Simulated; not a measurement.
**NdSe₂: density, localisation and related maps**

Input file:

```
crystal:
  lattice:
    - [4.2381910737, 0.0, 0.0]
    - [0.0, 4.2381910737, 0.0]
    - [0.0, 0.0, 8.7611635366]
  atoms:
    - { symbol: Nd, position: [0.5, 0.0, 0.27380509], spin: 3.0 }
    - { symbol: Nd, position: [0.0, 0.5, 0.72619491], spin: 3.0 }
    - { symbol: Se, position: [0.5, 0.0, 0.63214417] }
    - { symbol: Se, position: [0.0, 0.5, 0.36785583] }
    - { symbol: Se, position: [0.5, 0.5, 0.0] }
    - { symbol: Se, position: [0.0, 0.0, 0.0] }
hamiltonian:
  xc: pbe
  pseudopotentials: { kind: paw }
magnetization:
  spin_polarized: true
kpoints:
  mp_grid: { grid: [7, 7, 3] }
scf:
  occupations: { method: fermi_dirac, width: 0.05 }
output:
  forces: true
  stress: true
  eigenvalues: true
  write_density: true
  write_potential: true
  elf: true
  volumetric_format: npy
```

Run with:

```sh
dft run input.yaml --threads 2 --pin off --max-ram 5120MiB --backend cpu --events-out ev --progress --plain --runs-dir out
```

Below, planes, directions and counts refer to the conventional cell (a = 4.24 Å, b = 4.24 Å, c = 8.76 Å, α = 90.00°, β = 90.00°, γ = 90.00°).

Space group P4/nmm; a structure from a database of computed crystals, not necessarily the ambient phase; computed pressure about −4 GPa in this cell; the SCF solution may not be the lowest one; no Hubbard U on the f states and no spin–orbit coupling; the program warned that an open shell was started evenly filled; spin-polarised.

All numbers below come from Kohn-Sham DFT of a periodic cell, PBE, built-in PAW.

Core electrons are frozen (PAW), and the valence fields are smoothed inside the atomic spheres.

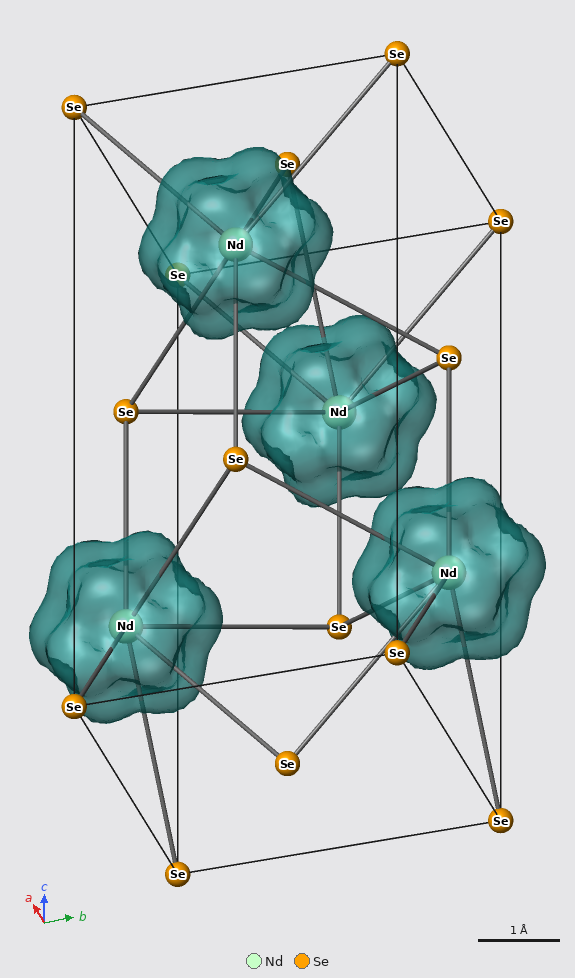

Figure 1. Isosurfaces of the magnetisation density (up minus down) at +0.04 (teal) and −0.04 e/Å³ (pink), seen at an oblique angle. Sticks mark near contacts.

Q: Where is the spin, and how is it ordered?

A: The spin density sits on Nd: +3.2 μB (×2) in one cell of 6 atoms, with smaller moments on Se (up to −0.10 μB): parallel moments (a ferromagnetic arrangement) in this solution. The cell of the calculation (6 atoms) carries 6.2 μB of net spin moment. Only one sign reaches the isovalue.

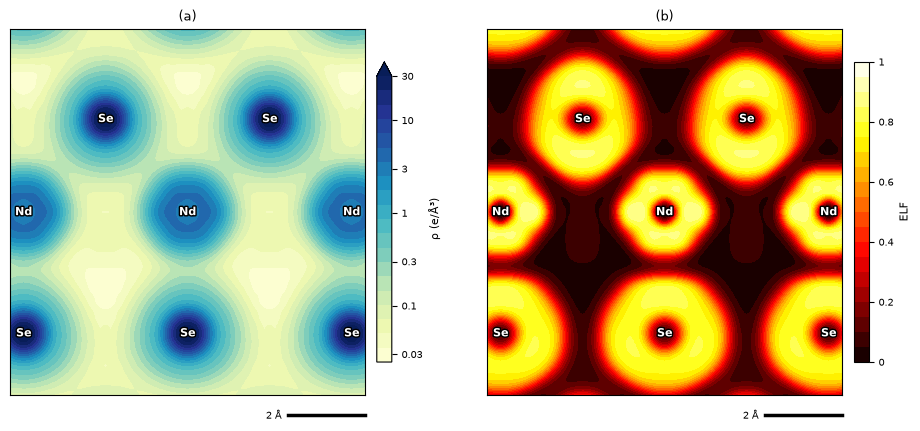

Figure 2. (a) valence pseudo-density; (b) electron localisation function on the (010) plane of the conventional cell.

Q: What do the fields say about this system?

A: The plane passes through Nd and Se nuclei. Nd–Se (3.20 Å): ρ at the midpoint is about 0.16 e/Å³; the ELF is about 0.20 at the midpoint: no localised pair shows between them. Between the atoms the lowest density in this plane is 0.02 e/Å³. The features right at Nd lie inside the PAW spheres, where the map follows smoothed inner orbitals and isn't to be read closely.

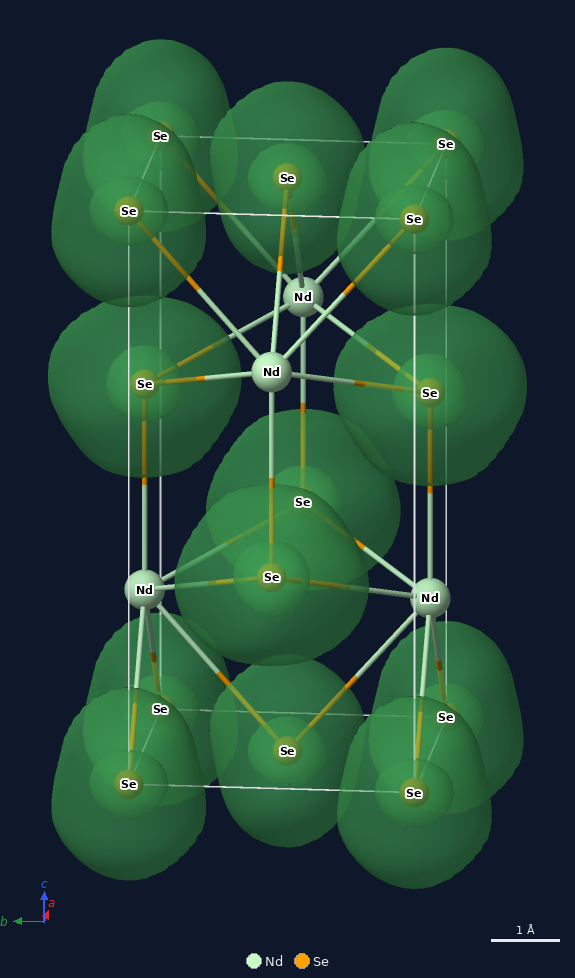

Figure 3. Isosurface of the electron localisation function at 0.65 (green), seen at an oblique angle. Only the valence region is drawn (cores and ρ < 0.01 e/Å³ removed). Sticks mark near contacts.

Q: Where are the electrons localised?

A: The ELF exceeds this value in four regions wrapped around Se (the valence shell of each), counted in one cell of 6 atoms. Any copies at cell faces, edges or corners count once. Along the contacts the grid gives the following. Nd–Se (3.11 Å): the ELF is about 0.25 at the midpoint; no shared electron pair shows on this line.

The PBE single point behind this (6 atoms in its input) took 44 s of wall time on 2 threads of AMD EPYC 7B13 (Zen 3), with a peak memory of 0.65 GiB. The host was shared with other jobs. The program was a development build.
